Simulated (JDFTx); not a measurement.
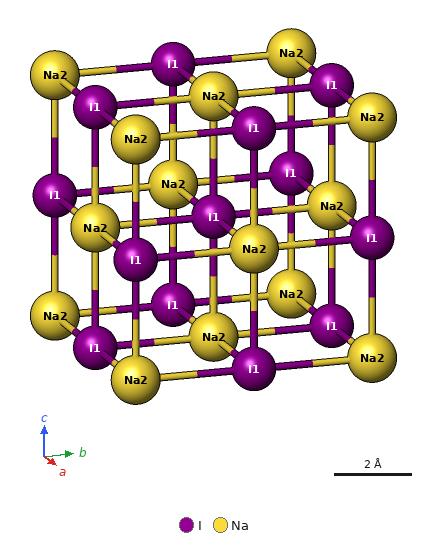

Figure 1. The input geometry (ball-and-stick view of the cell 4 times as large as that of the calculation, set on its symmetry axes, seen slightly off an axis; atoms are numbered from 1 in the order of the input). An atom can appear more than once, as a periodic image.

# NaI: single-point calculation at one volume of an equation of state

System: NaI (Fm-3m, 2 atoms in the cell).
Method: Kohn-Sham DFT of a periodic cell, r2SCAN, SG15-PBE-1.2, no spin polarisation (JDFTx 1.7.0 (patched build)).

The structure derives from an entry of the Crystallography Open Database. It belongs to a series of runs on one base structure; here: volume scaled by 1.02.

**The input**
```
include NaI.lattice
coords-type Lattice
include NaI.ionpos

ion-species pseudo/I.upf
ion-species pseudo/Na.upf
elec-cutoff 40 320
elec-ex-corr mgga-x-r2scan mgga-c-r2scan
kpoint-folding 5 5 5
elec-smearing Fermi 0.0018374661
elec-n-bands 19
electronic-SCF nIterations 100 energyDiffThreshold 1e-09
electronic-minimize nIterations 30 energyDiffThreshold 1e-7
forces-output-coords Cartesian

dump-name run.$VAR
dump End Ecomponents EigStats BandEigs Kpoints Forces Stress ElecDensity KEdensity
```

**File NaI.lattice**
```
lattice \
    0.0000000000     6.1564135229     6.1564135229 \
    6.1564135229     0.0000000000     6.1564135229 \
    6.1564135229     6.1564135229     0.0000000000
```

**File NaI.ionpos**
```
ion I      0.5000000000     0.5000000000     0.5000000000 1
ion Na     0.0000000000     0.0000000000     0.0000000000 1
```

Machine: 2 threads of Intel Xeon (Granite Rapids), 192 GiB of memory available, shared host.

Command:
```bash
jdftx -c 2 -i NaI.in -o NaI.out
```

**What the program printed**
```
*************** JDFTx 1.7.0 (patched build) ***************

Input parsed successfully to the following command list (including defaults):
[... the input with its defaults ...]

---------- Setting up symmetries ----------

Found 48 point-group symmetries of the bravais lattice
Found 48 space-group symmetries with basis
Applied RMS atom displacement 0 bohrs to make symmetries exact.

---------- Initializing the Grid ----------
R =
[            0      6.15641      6.15641  ]
[      6.15641            0      6.15641  ]
[      6.15641      6.15641            0  ]
unit cell volume = 466.674
G =
[  -0.510296   0.510296   0.510296  ]
[   0.510296  -0.510296   0.510296  ]
[   0.510296   0.510296  -0.510296  ]
Minimum fftbox size, Smin = [  72  72  72  ]
Chosen fftbox size, S = [  72  72  72  ]

---------- Initializing tighter grid for wavefunction operations ----------
R =
[            0      6.15641      6.15641  ]
[      6.15641            0      6.15641  ]
[      6.15641      6.15641            0  ]
unit cell volume = 466.674
G =
[  -0.510296   0.510296   0.510296  ]
[   0.510296  -0.510296   0.510296  ]
[   0.510296   0.510296  -0.510296  ]
Minimum fftbox size, Smin = [  52  52  52  ]
Chosen fftbox size, S = [  54  54  54  ]

---------- Exchange Correlation functional ----------
Initialized LibXC exchange functional 'Re-regularized SCAN exchange by Furness et al'
Initialized LibXC correlation functional 'Re-regularized SCAN correlation by Furness et al'

---------- Setting up pseudopotentials ----------
Width of ionic core gaussian charges (only for fluid interactions / plotting) set to 0

Reading pseudopotential file 'pseudo/I.upf':
  'I' pseudopotential, 'PBE' functional
  Generated using ONCVPSP code by D. R. Hamann
  17 valence electrons, 0 orbitals, 6 projectors, 602 radial grid points, with lMax = 2
  Core radius for overlap checks: 2.82 bohrs.

Reading pseudopotential file 'pseudo/Na.upf':
  'Na' pseudopotential, 'PBE' functional
  Generated using ONCVPSP code by D. R. Hamann
  9 valence electrons, 0 orbitals, 4 projectors, 602 radial grid points, with lMax = 1
  Core radius for overlap checks: 2.01 bohrs.

Initialized 2 species with 2 total atoms.

Folded 1 k-points by 5x5x5 to 125 k-points.

---------- Setting up k-points, bands, fillings ----------
Reduced to 10 k-points under symmetry.
Computing the number of bands and number of electrons
Calculating initial fillings.
nElectrons:  26.000000   nBands: 19   nStates: 10

----- Setting up reduced wavefunction bases (one per k-point) -----
average nbasis = 5634.328 , ideal nbasis = 5638.938

---------- Setting up ewald sum ----------
Optimum gaussian width for ewald sums = 2.796136 bohr.
Real space sum over 1331 unit cells with max indices [  5  5  5  ]
Reciprocal space sum over 2197 terms with max indices [  6  6  6  ]

---------- Allocating electronic variables ----------
Initializing wave functions:  (No orbitals for LCAO)  bandwidth-limited random numbers

Setting the auxilliary hamiltonian equal to the subspace hamiltonian.

-------- Electronic minimization -----------
Will mix electronic and kinetic density at each iteration.
	FillingsUpdate:  mu: +0.918186346  nElectrons: 26.000000
	FillingsUpdate:  mu: -0.400000000  nElectrons: 26.000000
SCF: Cycle:  0   F: -124.496671046035814   dF: -5.223e+01   |Residual|: 6.128e+00   |deigs|: 2.405e+00
	FillingsUpdate:  mu: -0.200000000  nElectrons: 26.000000
SCF: Cycle:  1   F: -134.362724581106107   dF: -9.866e+00   |Residual|: 1.098e+01   |deigs|: 5.171e-01
	FillingsUpdate:  mu: -1.600000000  nElectrons: 26.000000
SCF: Cycle:  2   F: -130.009403380402091   dF: +4.353e+00   |Residual|: 2.014e+01   |deigs|: 8.237e-01
	FillingsUpdate:  mu: -0.100000000  nElectrons: 26.000000
SCF: Cycle:  3   F: -133.802007789071865   dF: -3.793e+00   |Residual|: 1.596e+01   |deigs|: 1.097e+00
	FillingsUpdate:  mu: +0.018943282  nElectrons: 26.000000
SCF: Cycle:  4   F: -140.781261346098717   dF: -6.979e+00   |Residual|: 7.878e+00   |deigs|: 1.153e+00
	FillingsUpdate:  mu: +0.183182718  nElectrons: 26.000000
SCF: Cycle:  5   F: -135.865486753803367   dF: +4.916e+00   |Residual|: 3.527e+00   |deigs|: 5.046e-01
	FillingsUpdate:  mu: -1.228572901  nElectrons: 26.000000
SCF: Cycle:  6   F: +190.585616323234632   dF: +3.265e+02   |Residual|: 1.049e+02   |deigs|: 2.946e+02
	FillingsUpdate:  mu: +0.909508710  nElectrons: 26.000000
SCF: Cycle:  7   F: -134.383986069228001   dF: -3.250e+02   |Residual|: 3.559e+00   |deigs|: 2.946e+02
	FillingsUpdate:  mu: +0.306768613  nElectrons: 26.000000
SCF: Cycle:  8   F: -140.694045466200123   dF: -6.310e+00   |Residual|: 3.853e+00   |deigs|: 5.182e-01
	FillingsUpdate:  mu: -0.026932632  nElectrons: 26.000000
SCF: Cycle:  9   F: -141.189446292386265   dF: -4.954e-01   |Residual|: 3.720e+00   |deigs|: 2.406e-01
	FillingsUpdate:  mu: +0.159903806  nElectrons: 26.000000
SCF: Cycle: 10   F: -141.727556535149830   dF: -5.381e-01   |Residual|: 7.748e-01   |deigs|: 3.167e-01
	FillingsUpdate:  mu: +0.171643344  nElectrons: 26.000000
SCF: Cycle: 11   F: -141.742298405474571   dF: -1.474e-02   |Residual|: 1.116e+00   |deigs|: 8.971e-02
	FillingsUpdate:  mu: +0.152916294  nElectrons: 26.000000
SCF: Cycle: 12   F: -141.734936749077917   dF: +7.362e-03   |Residual|: 4.705e-01   |deigs|: 4.366e-02
	FillingsUpdate:  mu: -1.408880803  nElectrons: 26.000000
SCF: Cycle: 13   F: +166.330736781121004   dF: +3.081e+02   |Residual|: 9.731e+01   |deigs|: 1.072e+02
	FillingsUpdate:  mu: -0.711179164  nElectrons: 26.000000
SCF: Cycle: 14   F: -18.425094513444112   dF: -1.848e+02   |Residual|: 2.176e+01   |deigs|: 1.046e+02
	FillingsUpdate:  mu: -9.512998204  nElectrons: 26.000000
SCF: Cycle: 15   F: +343.940040999865630   dF: +3.624e+02   |Residual|: 9.781e+01   |deigs|: 3.755e+01
	FillingsUpdate:  mu: +1.226691791  nElectrons: 26.000000
SCF: Cycle: 16   F: -105.872066945408804   dF: -4.498e+02   |Residual|: 8.645e+00   |deigs|: 4.057e+01
	FillingsUpdate:  mu: -0.088063383  nElectrons: 26.000000
SCF: Cycle: 17   F: -34.833745528436374   dF: +7.104e+01   |Residual|: 2.960e+01   |deigs|: 1.069e+01
	FillingsUpdate:  mu: -0.596113263  nElectrons: 26.000000
SCF: Cycle: 18   F: -27.111138577713550   dF: +7.723e+00   |Residual|: 2.471e+01   |deigs|: 8.789e+00
	FillingsUpdate:  mu: -4.622925267  nElectrons: 26.000000
SCF: Cycle: 19   F: +272.449702896578060   dF: +2.996e+02   |Residual|: 1.033e+02   |deigs|: 7.713e+02
	FillingsUpdate:  mu: +1.015610756  nElectrons: 26.000000
SCF: Cycle: 20   F: -119.062332853114398   dF: -3.915e+02   |Residual|: 5.797e+00   |deigs|: 7.734e+02
	FillingsUpdate:  mu: -0.454691422  nElectrons: 26.000000
SCF: Cycle: 21   F: -19.560760636441202   dF: +9.950e+01   |Residual|: 1.990e+01   |deigs|: 4.535e+00
	FillingsUpdate:  mu: +0.367053044  nElectrons: 26.000000
SCF: Cycle: 22   F: -138.837923397590743   dF: -1.193e+02   |Residual|: 2.289e+00   |deigs|: 4.303e+00
	FillingsUpdate:  mu: +0.174690649  nElectrons: 26.000000
SCF: Cycle: 23   F: -141.277552543045999   dF: -2.440e+00   |Residual|: 5.811e-01   |deigs|: 1.613e-01
	FillingsUpdate:  mu: +0.175905419  nElectrons: 26.000000
SCF: Cycle: 24   F: -141.728191252800571   dF: -4.506e-01   |Residual|: 5.258e-01   |deigs|: 2.584e-02
	FillingsUpdate:  mu: +0.173735011  nElectrons: 26.000000
SCF: Cycle: 25   F: -141.717625215571445   dF: +1.057e-02   |Residual|: 5.574e-01   |deigs|: 1.933e-02
	FillingsUpdate:  mu: +0.167804804  nElectrons: 26.000000
SCF: Cycle: 26   F: -141.739741188332744   dF: -2.212e-02   |Residual|: 5.228e-01   |deigs|: 1.981e-02
	FillingsUpdate:  mu: +0.168793070  nElectrons: 26.000000
SCF: Cycle: 27   F: -141.742165804829085   dF: -2.425e-03   |Residual|: 5.453e-01   |deigs|: 8.171e-03
	FillingsUpdate:  mu: +0.086447578  nElectrons: 26.000000
SCF: Cycle: 28   F: -131.330750026975693   dF: +1.041e+01   |Residual|: 1.968e+00   |deigs|: 2.399e-01
	FillingsUpdate:  mu: +0.164818667  nElectrons: 26.000000
SCF: Cycle: 29   F: -141.742294235001623   dF: -1.041e+01   |Residual|: 4.498e-01   |deigs|: 2.408e-01
	FillingsUpdate:  mu: +0.163498400  nElectrons: 26.000000
SCF: Cycle: 30   F: -141.740683351117980   dF: +1.611e-03   |Residual|: 3.637e-01   |deigs|: 2.683e-02
	FillingsUpdate:  mu: +0.166637453  nElectrons: 26.000000
SCF: Cycle: 31   F: -141.743016810084754   dF: -2.333e-03   |Residual|: 3.120e-01   |deigs|: 7.023e-03
	FillingsUpdate:  mu: +0.165357810  nElectrons: 26.000000
SCF: Cycle: 32   F: -141.742264317734282   dF: +7.525e-04   |Residual|: 2.819e-01   |deigs|: 4.518e-03
	FillingsUpdate:  mu: +0.165334794  nElectrons: 26.000000
SCF: Cycle: 33   F: -141.744249149860281   dF: -1.985e-03   |Residual|: 2.184e-01   |deigs|: 6.941e-03
	FillingsUpdate:  mu: +0.165389232  nElectrons: 26.000000
SCF: Cycle: 34   F: -141.744646885508871   dF: -3.977e-04   |Residual|: 1.661e-01   |deigs|: 7.986e-03
	FillingsUpdate:  mu: +0.162422302  nElectrons: 26.000000
SCF: Cycle: 35   F: -141.744606749813840   dF: +4.014e-05   |Residual|: 4.433e-02   |deigs|: 5.807e-03
	FillingsUpdate:  mu: +0.164961653  nElectrons: 26.000000
SCF: Cycle: 36   F: -141.744925442553125   dF: -3.187e-04   |Residual|: 3.916e-02   |deigs|: 2.990e-03
	FillingsUpdate:  mu: +0.165415106  nElectrons: 26.000000
SCF: Cycle: 37   F: -141.744992091172634   dF: -6.665e-05   |Residual|: 3.526e-02   |deigs|: 6.583e-04
	FillingsUpdate:  mu: +0.165498411  nElectrons: 26.000000
SCF: Cycle: 38   F: -141.745000477859946   dF: -8.387e-06   |Residual|: 3.480e-02   |deigs|: 1.349e-04
	FillingsUpdate:  mu: +0.167255483  nElectrons: 26.000000
SCF: Cycle: 39   F: -141.745086101820476   dF: -8.562e-05   |Residual|: 2.043e-02   |deigs|: 1.938e-03
	FillingsUpdate:  mu: +0.168730925  nElectrons: 26.000000
SCF: Cycle: 40   F: -141.745111956056178   dF: -2.585e-05   |Residual|: 6.045e-03   |deigs|: 1.591e-03
	FillingsUpdate:  mu: +0.168822191  nElectrons: 26.000000
SCF: Cycle: 41   F: -141.745123445528975   dF: -1.149e-05   |Residual|: 2.564e-03   |deigs|: 3.491e-04
	FillingsUpdate:  mu: +0.168735554  nElectrons: 26.000000
SCF: Cycle: 42   F: -141.745125507367220   dF: -2.062e-06   |Residual|: 1.355e-03   |deigs|: 1.415e-04
	FillingsUpdate:  mu: +0.168691853  nElectrons: 26.000000
SCF: Cycle: 43   F: -141.745126142459810   dF: -6.351e-07   |Residual|: 7.066e-04   |deigs|: 1.077e-04
	FillingsUpdate:  mu: +0.168689591  nElectrons: 26.000000
SCF: Cycle: 44   F: -141.745126219229576   dF: -7.677e-08   |Residual|: 2.023e-04   |deigs|: 4.889e-05
	FillingsUpdate:  mu: +0.168683025  nElectrons: 26.000000
SCF: Cycle: 45   F: -141.745126227419803   dF: -8.190e-09   |Residual|: 5.795e-05   |deigs|: 3.459e-05
	FillingsUpdate:  mu: +0.168680213  nElectrons: 26.000000
SCF: Cycle: 46   F: -141.745126228527027   dF: -1.107e-09   |Residual|: 1.277e-05   |deigs|: 3.806e-05
	FillingsUpdate:  mu: +0.168679850  nElectrons: 26.000000
SCF: Cycle: 47   F: -141.745126228658421   dF: -1.314e-10   |Residual|: 7.762e-06   |deigs|: 4.557e-05
	FillingsUpdate:  mu: +0.168679472  nElectrons: 26.000000
SCF: Cycle: 48   F: -141.745126228679453   dF: -2.103e-11   |Residual|: 2.348e-06   |deigs|: 5.467e-05
SCF: Converged (|Delta E|<1.000000e-09 for 2 iters).

Setting wave functions to eigenvectors of Hamiltonian

# Stress tensor in Cartesian coordinates [Eh/a0^3]:
[  1.98679e-05            0            0  ]
[            0  1.98679e-05            0  ]
[            0            0  1.98679e-05  ]

# Ionic positions in lattice coordinates:
ion I   0.500000000000000   0.500000000000000   0.500000000000000 1
ion Na   0.000000000000000   0.000000000000000   0.000000000000000 1

# Forces in Cartesian coordinates:
force I  -0.000000000000000   0.000000000000000  -0.000000000000000 1
force Na  -0.000000000000000  -0.000000000000000   0.000000000000000 1

# Energy components:
   Eewald =      -82.4285609890798128
       EH =       42.7146975705958525
     Eloc =     -118.9114377564037710
      Enl =      -31.5837647928538416
      Exc =      -15.9120086907744760
       KE =       64.3759484298366260
-------------------------------------
     Etot =     -141.7451262286794531
       TS =        0.0000000000000011
-------------------------------------
        F =     -141.7451262286794531

IonicMinimize: Iter:   0  F: -141.745126228679453  |grad|_K:  3.530e-42
IonicMinimize: Converged (|grad|_K<1.000000e-04).

Dumping 'run.eigStats' ...
	eMin: -1.832018 at state 0 ( [ +0.000000 +0.000000 +0.000000 ] spin 0 )
	HOMO: +0.115009 at state 0 ( [ +0.000000 +0.000000 +0.000000 ] spin 0 )
	mu  : +0.168679
	LUMO: +0.275155 at state 0 ( [ +0.000000 +0.000000 +0.000000 ] spin 0 )
	eMax: +0.596920 at state 8 ( [ +0.000000 +0.400000 -0.400000 ] spin 0 )
	HOMO-LUMO gap: +0.160146
	Optical gap  : +0.160146 at state 0 ( [ +0.000000 +0.000000 +0.000000 ] spin 0 )
Done!
```

**Summary**

```csv
quantity,value
outcome,converged
space group (tolerance 0.01 Å),Fm-3m (225)
electrons treated,26
free energy,−3857.0814 eV
gap on the k-point mesh,4.36 eV
pressure,−0.58 GPa
largest force (length of the vector),under 0.001 eV/Å
wall time,3.1 min (CPU time 5.6 min)
peak memory,0.25 GiB
```

**Notes**

Points of doubt noted for this run: coarse mesh; metagga forces on grid.
